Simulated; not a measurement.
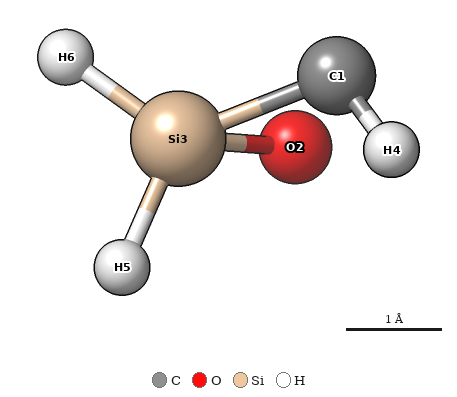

Figure 1. The input geometry (ball-and-stick view, seen at a tilt; atoms are numbered from 1 in the order of the input). Bond lengths as drawn: C–H 1.11 Å, C–Si 1.81 Å, H–Si 1.51 Å and O–Si 1.65 Å.

**Single-point calculation of CH3OSi (charge −1)**

The run: single-point calculation of CH3OSi, charge −1. Method and program: RKS B3LYP-D4/def2-TZVPPD.

The geometry is a minimum found at another level. The geometry comes from this level: PBE0-D4/def2-TZVPD.

**Input file**
```yaml
crystal:
  periodic: [false, false, false]
  atoms:
    - {symbol: C, position_ang: [-1.103569, -0.709792, 0.156836]}
    - {symbol: O, position_ang: [0.427750, -1.201265, 0.068516]}
    - {symbol: Si, position_ang: [0.296366, 0.441439, 0.179275]}
    - {symbol: H, position_ang: [-1.452525, -0.775420, -0.898277]}
    - {symbol: H, position_ang: [1.021458, 1.149372, -0.941004]}
    - {symbol: H, position_ang: [0.810530, 1.095666, 1.434654]}
basis:
  gaussian: {orbitals: "def2-TZVPPD.json"}
total_charge: -1
hamiltonian: {xc: {name: B3LYP}, dispersion: d4}
```

Machine: 2 threads of Arm Neoverse V1, 23 GiB of memory available, shared host.

Run as:
```bash
dft run in.yaml --threads 2 --pin off --events-out ev --progress --plain --max-ram 4352MiB
```

**The program's output**
```
Functional definition: B3LYP
  name "B3LYP"
  cite "Stephens, Devlin, Chabalowski & Frisch, J. Phys. Chem. 98, 11623 (1994) doi:10.1021/j100096a001"
  cite "Becke, Phys. Rev. A 38, 3098 (1988) doi:10.1103/PhysRevA.38.3098"
  cite "Lee, Yang & Parr, Phys. Rev. B 37, 785 (1988) doi:10.1103/PhysRevB.37.785"
  cite "Vosko, Wilk & Nusair, Can. J. Phys. 58, 1200 (1980) doi:10.1139/p80-159"
  parameter a0 = 0.2
  parameter ax = 0.72
  parameter ac = 0.81
  exchange = (1 - a0 - ax)*slater_x + ax*b88_x + a0*exact_x
  correlation = (1 - ac)*vwn_rpa_c + ac*lyp_c
850 factors; their error is unknown
mean field evaluation 1: about -11008.4687 eV, gradient 3.0e1 eV
mean field evaluation 2: about -10997.0425 eV, gradient 6.3e1 eV
mean field evaluation 4: about -11010.8349 eV, gradient 4.2e0 eV
mean field evaluation 8: about -11010.8674 eV, gradient 2.1e-1 eV
mean field evaluation 16: about -11010.8780 eV, gradient 1.2e-4 eV
mean field -11010.87802462 eV, -404.6423039637 hartree, gradient 3.6e-5 eV, S^2 0.000000; 0 other end points of the search recorded, 0 dependent functions left out
reference -11010.87827534 eV, -404.6423131773 hartree; 16, 16 occupied and 160, 160 virtual orbitals, 850 factors
Total energy: -11011.07743607 eV, -404.6496321991 hartree
```

**Results in brief**

```csv
quantity,value
outcome,converged
total energy,−11011.0774 eV
mean-field energy,−11010.8783 eV
dispersion energy,−0.1992 eV
SCF solution under orbital rotations,stable
wall time,2.6 s (CPU time 4.9 s)
peak memory,0.31 GiB
```
